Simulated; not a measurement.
# GaP: gap against strain, [110]

GaP (space group F4̄3m, No. 216), with a = 5.430 Å. The crystal was stretched or squeezed along [110] and left free in the directions perpendicular to that; bands by Quantum ESPRESSO with PBEsol. The gap is that between the band edges, searched over the whole zone.

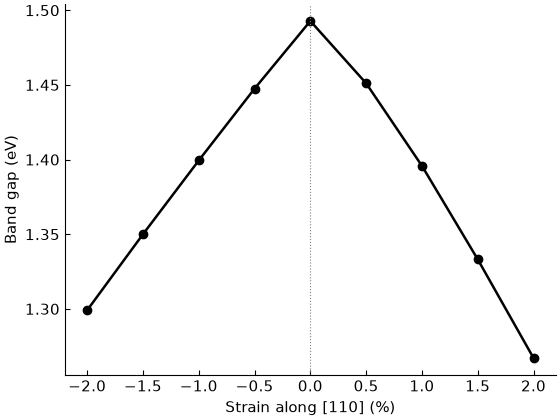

The gap is widest in the unstrained crystal, 1.49 eV, and narrows whichever way it is strained, by about 91 meV per percent of compression and 83 meV per percent of stretching at first. The kink at zero comes from the cubic symmetry: levels that coincide at rest part under strain, and one of them always moves into the gap. The gap itself is probably too small, as PBEsol gaps mostly are.

Unless a measurement is named, the values are calculated.

Wall times in the study that this comes from, which may hold more runs than are used here (Quantum ESPRESSO's pw.x, PBEsol, GaP, 2 atoms, cutoff 45 Ry), all on 3 MPI ranks of Intel Xeon at 2.80GHz (Skylake/Cascade Lake), shared host:

| run | k-mesh | dense mesh | runs | wall time |
| --- | --- | --- | --- | --- |
| SCF | 6×6×6 | – | 1 | 4.8 s |
| cell relaxation | 8×8×8 | – | 1 | 21 s |
| SCF | 8×8×8 | – | 2 | 9.5 to 10 s each |
| relaxation of atoms | 8×8×8 | – | 17 | 21 to 50 s each |
| states at fixed density | 8×8×8 | 8×8×8 | 9 | 10 to 16 s each |
| bands at fixed density | – | – | 18 | 7.8 to 36 s each |

Each time is that of one step. Some steps read the files of earlier runs, which need not all be listed here.

[This study's Quantum ESPRESSO runs used version 7.5.]
